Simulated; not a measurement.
# The substitutional impurity C_Si in Si (Fd-3m) at charge 0, part 2 of 2

Aim: the structure, spin and electronic states of C_Si in Si (Fd-3m) with charge 0. The model is a cell of 64 host atoms with 1 Si taken out and 1 C put in.

Plane-wave PAW DFT, PBE; relaxation and single points of a defect supercell.

So far: The starting structure; Relaxation, PBE.

## Step 3: Single point on the relaxed structure

Level of this step: plane-wave PAW DFT, PBE; single point of a neutral defect supercell on the structure relaxed with PBE; PAW set soft_1.

The relaxed structure is kept and the sampling changed to a 2×2×2 shifted mesh. This run also reports how far each state near the gap is spread, and the spin density at the nuclei.

The sampling is now a 2×2×2 shifted mesh.

File q0_M2.point/input.yaml:

```yaml
crystal:
  checkpoint: "../q0_M2.relax_smeared.run"
  host: checkpoint
basis:
  ecutwfc: 420
  xc_grid: 2
hamiltonian:
  xc: pbe
  pseudopotentials: { kind: paw, paw: { folder: soft_1 } }
kpoints:
  mp_grid: { grid: [2, 2, 2], shift: [0.5, 0.5, 0.5] }
magnetization:
  spin_polarized: true
  initial_magnetization: 2
  spin_locking: { lock_magnetization: hard }
scf:
  occupations: { method: fermi_dirac, width: 0.01 }
  max_iter: 60
output:
  forces: true
  eigenvalues: true
  charged_corrections:
    epsilon: 12.98
    static_epsilon: 12.98
    defect_position: [0.5, 0.5, 0.5]
  eigenstates: { localisation: true }
  populations: true
  efg: {}
  band_densities: [{ bands: [v1, v1] }, { bands: [c1, c1] }]
  write_density: true
  write_potential: true
  volumetric_format: npy
  elf: true
checkpoint:
  read: "../q0_M2.relax_smeared.run"
  write: "../q0_M2.point.run"
  compress: false
  write_wavefunctions: false
  write_every: 100000
```

Command:

```sh
> dft run input.yaml --threads 4 --pin off --max-ram 7536MiB --backend cpu --events-out ev --progress --plain --runs-dir out
```

Numbers of over 12 decimals in the logs are rounded to 6 here.

Log:

```text
[...]
crystal.checkpoint: the structure is that of <dir>, a `relax` run, at its step 7: its result, under pbe at a charge of 0 e; 64 atoms read, 0 with a starting moment; crystal.structure_sha256 for this input is
[...]
Crystal: 64 atoms, lattice volume = 1309.010 Å³
Basis set: ecut = 420 eV, 25677 PW (Γ), exchange–correlation on 150×150×150 points (8 copies of the dense FFT grid, shifted against one another)
Bands: 193, of which v1, the nominal top of the filled ones, is band 128 counted from 1 (127 counted from 0)
Symmetry: 1 space group operations
[...]
k-points: 4 of 8 (time reversal used)
[...]
Stability of the state it starts from, as read at its close in the collinear treatment: not read negative (Ritz values of 1 − χ₀K, real part plus size of imaginary part, from 1.0 to 1.4, by its mixing steps under no symmetry); [...]
Starting moments: Σ|m| = 2 μB on 64 of 64 sites; this step starts from the density that it was given
[...]
iter 1 solved again at ethr=7.48e-5 eV; its pass at ethr=3.10e-3 eV (dr2=1.92e-1 eV) is discarded
[...]
SCF iter   8: F=-40304.286636 eV  HF=-40304.286636 eV  |F-HF|=6.50e-9  |Δ(HF+E_count)|=   1.52e-7  Δρ=3.62e-7 (↑3.62e-7 ↓3.56e-7)  dr2=2.33e-8  dr2_m=9.63e-11  M=2.000 μB ∫|m|=2.000 μB  ethr=3.91e-11  ⟨swp⟩=20.9  Hψ=14536  notcnv=0
SCF 1 converged in 8 iterations: F = -40304.286636 eV  dr2 = 2.33e-8
[...]
SCF converged after 8 iterations
[...]
Magnetization: 2.0000 μB (129.0000 up, 127.0000 down)
Absolute magnetization: 2.0004 μB (∫|ρ↑−ρ↓|, with the PAW one-centre terms)
[...]
Per-site moments (μB) at R_I (Å): [(0.011076, 0.976167), (0.00943911, 0.974851), (0.00988022, 0.974795), [... 61 left out ...]
Free energy (F): -40304.286636 eV
[...]
Internal energy: -40304.278570 eV  (E = F + TS)
E sigma→0 (E₀):  -40304.282603 eV
Entropy (-TS):   -0.008065 eV (-0.126 meV/atom)
Fermi energy:    6.198076 (↑ 6.784066, ↓ 5.649429) eV
[...]
--- Forces (eV/Å), atoms counted from 1 ---
  atom   1  Si     0.05534032    -0.05552525    -0.05506013
  atom   2  Si     0.11236518    -0.04995091    -0.05030644
  [... 9 atoms left out ...]
  atom  12  Si     0.00668060    -0.07860871    -0.08173514
  [... 3 atoms left out ...]
  atom  16  Si     0.01286756     0.10528108    -0.01323306
  [... 6 atoms left out ...]
  atom  23  Si     0.01387469    -0.01484283     0.10574923
  [... 10 atoms left out ...]
  atom  34  Si     0.01837633    -0.06284282    -0.06329644
  [... 3 atoms left out ...]
  atom  38  Si    -0.09187203     0.09196635     0.09173145
  [... 3 atoms left out ...]
  atom  42  Si     0.08186441    -0.07838603    -0.00630847
  [... 1 atom left out ...]
  atom  44  Si     0.06333298    -0.06373826    -0.01877299
  [... 12 atoms left out ...]
  atom  57  C      0.06216518    -0.06013372    -0.06144359
  [... 1 atom left out ...]
  atom  59  Si     0.07910088    -0.08138269    -0.00617866
  [... 1 atom left out ...]
  atom  61  Si    -0.10614328    -0.01472446    -0.01433047
  [... 3 atoms left out ...]
  max |Σ_I F_I| component: 7.90e-6 eV/Å
--- PAW observables at the nuclei: V_zz in 10²¹ V/m², potentials from the cell's mean, atoms counted from 1 ---
  [... 22 lines on atoms farther from the defect left out ...]
  atom  12  Si V_zz =    -0.368229   η = 0.8220   by run symmetry: allowed
            electrostatic potential = -1357.891928 V   contact ρ = 12876.935836 e/Å³   contact ρ_s (e/Å³): all electrons +0.010945, valence +0.013953
  [... 6 lines on atoms farther from the defect left out ...]
  atom  16  Si V_zz =    +0.828027   η = 0.4937   by run symmetry: allowed
[...]
atom  23  Si V_zz =    +0.831400   η = 0.4900   by run symmetry: allowed
[...]
atom  34  Si V_zz =    +0.635899   η = 0.7321   by run symmetry: allowed
[...]
atom  38  Si V_zz =    +1.213520   η = 0.0008   by run symmetry: allowed
[...]
atom  42  Si V_zz =    -0.366391   η = 0.8259   by run symmetry: allowed
[...]
atom  44  Si V_zz =    +0.637549   η = 0.7271   by run symmetry: allowed
[...]
atom  57  C  V_zz =    +0.101050   η = 0.0077   by run symmetry: allowed
[...]
atom  59  Si V_zz =    -0.369597   η = 0.8258   by run symmetry: allowed
[...]
atom  61  Si V_zz =    +0.833121   η = 0.4909   by run symmetry: allowed
[...]
--- Band table (eV; the first three rows and the last of 8) ---
[...]
[... further k-points left out ...]
--- Löwdin populations: 64 sites ---
  site symbol       q [e]    m [muB]
     0     Si      3.9672     0.0264
     1     Si      3.9594     0.0208
  [... 9 atoms left out ...]
    11     Si      3.9701     0.0271
  [... 3 atoms left out ...]
    15     Si      3.7323     0.0458
  [... 6 atoms left out ...]
    22     Si      3.7323     0.0458
  [... 10 atoms left out ...]
    33     Si      3.9693     0.0212
  [... 3 atoms left out ...]
    37     Si      3.7378     0.0348
  [... 3 atoms left out ...]
    41     Si      3.9701     0.0271
  [... 1 atom left out ...]
    43     Si      3.9693     0.0212
  [... 12 atoms left out ...]
    56      C      4.7239     0.0694
  [... 1 atom left out ...]
    58     Si      3.9701     0.0271
  [... 1 atom left out ...]
    60     Si      3.7324     0.0458
  [... 3 atoms left out ...]
  spilling = 0.009769 (of n_electrons = 256.000000)
--- Band densities, each state counted as filled ---
  window                                       electrons  max residual (eV)  cut levels
  bands: [v1, v1]                    1.000000 + 1.000000             5.4e-6           2
  bands: [c1, c1]                    1.000000 + 1.000000             4.4e-4           0
```

It took 2.8 min on 4 threads of Arm Neoverse V1, shared host; peak memory 4.9 GiB.

Reading the cycles: dr2 is the Hartree energy of the density residual (eV), the measure of convergence; HF is the Harris–Foulkes estimate of the energy, which meets the free energy F at convergence.

Under PBE at a 2×2×2 shifted mesh the largest force component on this structure is 0.11 eV/Å, so it isn't at rest in these settings.

From eigenstates.tsv, first k-point; energies on the run's zero. The participation number counts the atoms that a state is spread over, of 64; bands count from 0.

| spin | band | energy (eV) | occupation | participation | largest share on | share |
| --- | --- | --- | --- | --- | --- | --- |
| down | 121 | 4.867 | 1.00 | 55.0 | Si45 | 0.02 |
| down | 122 | 4.938 | 1.00 | 54.7 | Si29 | 0.03 |
| down | 123 | 5.146 | 1.00 | 52.6 | Si1 | 0.04 |
| down | 124 | 5.187 | 1.00 | 51.3 | Si1 | 0.04 |
| down | 125 | 5.268 | 1.00 | 54.0 | Si45 | 0.03 |
| down | 126 | 5.633 | 0.83 | 61.0 | Si7 | 0.02 |
| down | 127 | 5.721 | 0.00 | 61.1 | Si25 | 0.02 |
| down | 128 | 6.813 | 0.00 | 51.9 | Si16 | 0.03 |
| down | 129 | 6.869 | 0.00 | 62.2 | Si38 | 0.03 |
| down | 130 | 6.884 | 0.00 | 61.6 | Si28 | 0.02 |
| down | 131 | 7.192 | 0.00 | 55.4 | Si5 | 0.04 |
| up | 123 | 5.119 | 1.00 | 52.2 | Si1 | 0.04 |
| up | 124 | 5.147 | 1.00 | 51.4 | Si1 | 0.04 |
| up | 125 | 5.231 | 1.00 | 53.9 | Si45 | 0.03 |
| up | 126 | 5.609 | 1.00 | 61.0 | Si7 | 0.02 |
| up | 127 | 5.673 | 1.00 | 61.2 | Si25 | 0.02 |
| up | 128 | 6.747 | 0.98 | 49.7 | Si16 | 0.04 |
| up | 129 | 6.836 | 0.01 | 61.9 | Si38 | 0.03 |
| up | 130 | 6.853 | 0.00 | 61.3 | Si28 | 0.02 |
| up | 131 | 7.147 | 0.00 | 56.1 | Si5 | 0.03 |
| up | 132 | 7.265 | 0.00 | 62.1 | Si9 | 0.02 |
| up | 133 | 7.277 | 0.00 | 62.0 | Si9 | 0.02 |

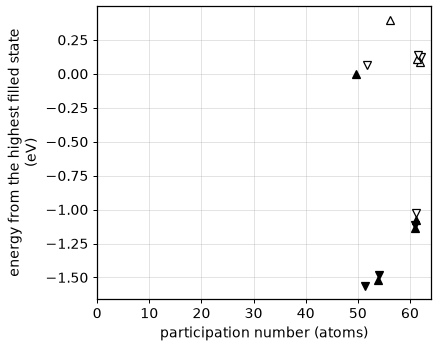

States next to the filling edge at the first k-point: energy against spread. Filled marks are occupied, open marks empty; triangles up and down are the spins.

Löwdin populations of the atoms near the centre, and their excess over far atoms of the same element, which can also hold differences between inequivalent host sites (the log counts sites from 0):

| atom | distance from the centre (Å) | electrons | excess |
| --- | --- | --- | --- |
| C57 | 0.01 | 4.724 | - |
| Si16 | 2.03 | 3.732 | -0.229 |
| Si61 | 2.03 | 3.732 | -0.229 |
| Si23 | 2.03 | 3.732 | -0.229 |
| Si38 | 2.04 | 3.738 | -0.223 |
| Si42 | 3.76 | 3.970 | 0.009 |
| Si12 | 3.76 | 3.970 | 0.009 |
| Si44 | 3.77 | 3.969 | 0.008 |

The atoms' spheres hold 0.76 of the 2 μB, none over 0.04 μB.

Contact couplings A = (2/3) μ0 ge μB gN μN ρs / (2S h), for each element's most abundant magnetic isotope:

| atom | isotope | distance from the centre (Å) | contact spin density (e/Å³) | A (MHz) |
| --- | --- | --- | --- | --- |
| C57 | 13C | 0.01 | 0.909 | 75.7 |
| Si33 | 29Si | 7.73 | 0.590 | -38.8 |
| Si9 | 29Si | 7.73 | 0.589 | -38.8 |
| Si17 | 29Si | 7.73 | 0.589 | -38.8 |
| Si16 | 29Si | 2.03 | 0.329 | -21.6 |
| Si23 | 29Si | 2.03 | 0.328 | -21.6 |
| Si61 | 29Si | 2.03 | 0.328 | -21.6 |
| Si38 | 29Si | 2.04 | 0.206 | -13.6 |
| Si24 | 29Si | 5.91 | 0.185 | -12.2 |
| Si64 | 29Si | 5.91 | 0.185 | -12.2 |

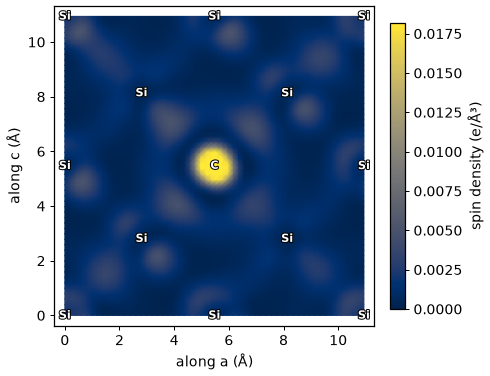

Spin density in the ac plane at fractional y = 0.500, through the centre, with atoms of Si and C within 0.45 Å of it.

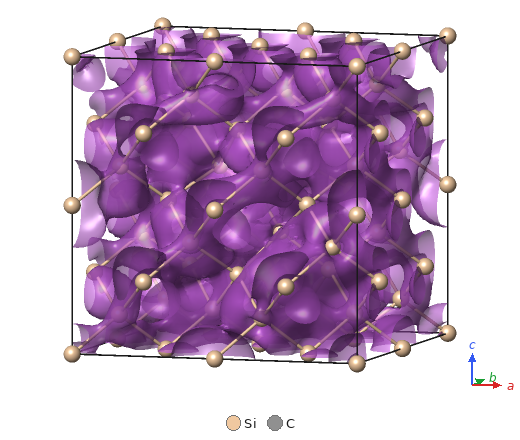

Surface of spin density = 0.0015 e/Å³, which holds about 70 % of the integral of its size. Bonds to atoms that aren't drawn are left out.

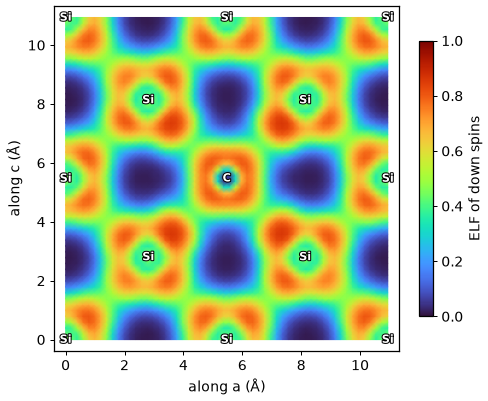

ELF of down spins in the ac plane at fractional y = 0.500, through the centre, with atoms of Si and C within 0.45 Å of it. It is the smooth field of the valence electrons, not physical close to the nuclei.

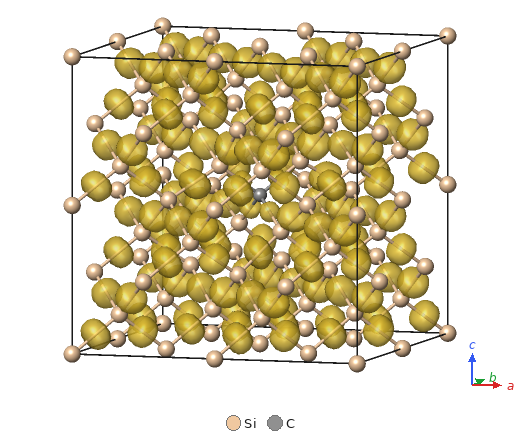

Surface of ELF of down spins = 0.85. Bonds to atoms that aren't drawn are left out.

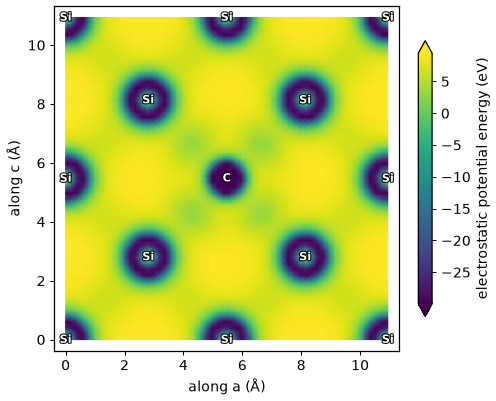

Electrostatic potential energy in the ac plane at fractional y = 0.500, through the centre, with atoms of Si and C within 0.45 Å of it. With pseudopotentials it is smooth inside the atoms' cores, unlike the true potential.

From the caveats of place-levels on the PBE run of this state at a 2×2×2 shifted mesh, each cut to its opening words:

- charge 0 (2 μB): its moments are held at its close (magnetization.spin_locking), by a field of 0.567 eV a Bohr magneton, and its energy and levels are of the state that this [...]

## Step 4: Results

- charge: 0
- total moment: 2.00 μB, locked in the input
- energy over the lowest state of this charge, uncorrected: 1.11 eV
- energy gained in the first finished relaxation of this state as set up: 2.18 eV, from the randomly displaced start
- largest displacement from the ideal sites: 0.34 Å
- neighbours of C57: Si 2.03, Si 2.03, Si 2.03, Si 2.05, Si 3.77, Si 3.77, Si 3.77, Si 3.77, Si 3.77, Si 3.77, Si 3.77, Si 3.77, Si 3.77, Si 3.77 Å
- move of C57 off its site: 0.01 Å
- states at the filling edge: filled in part

What this shows: At charge 0 the cell relaxes by 2.18 eV from its start (a figure that depends in part on that start) in its first finished relaxation; after the last one (PBE) atoms stand up to 0.34 Å from the ideal sites. place-levels (PBE) holds charge 0 at 0 μB (lowest) and 2 μB (1.11 eV over the lowest). Another run of this charge, with another spin or start, lies 1.11 eV lower under PBE at a 2×2×2 shifted mesh, so this is not the ground state. The energy fell by 2.185 eV from the randomly displaced start; against the sites as typed, Si16 ends farthest off, by 0.34 Å, once the mean shift is taken out. Under PBE at a 2×2×2 shifted mesh, some levels at the filling edge are filled in part, under a smearing of 0.01 eV. Under PBE the spin or a carrier reads as spread out; as far as it is, those hyperfine couplings shrink as the cell grows and aren't those of a centre alone. Limits: PBE makes the gap too small and tends to spread out bound carriers; force components of up to 0.11 eV/Å remain in a run at the final settings.

[Logs are printed without paths, hosts, clocks, repeated set-up lines and the standing remarks that a program may print on its own settings, such as how far it seeks lower states.]

[Hosts, paths, dates, database ids (printed as entryN), source tags and the programs' standing remarks are cut or masked in the printed files.]

[A defect's name tells the site on which it was built; relaxed atoms can leave that site.]

[For some hosts the program warned that the k-mesh of the response run may be too coarse for force constants and the static dielectric constant; such warnings are not shown here.]
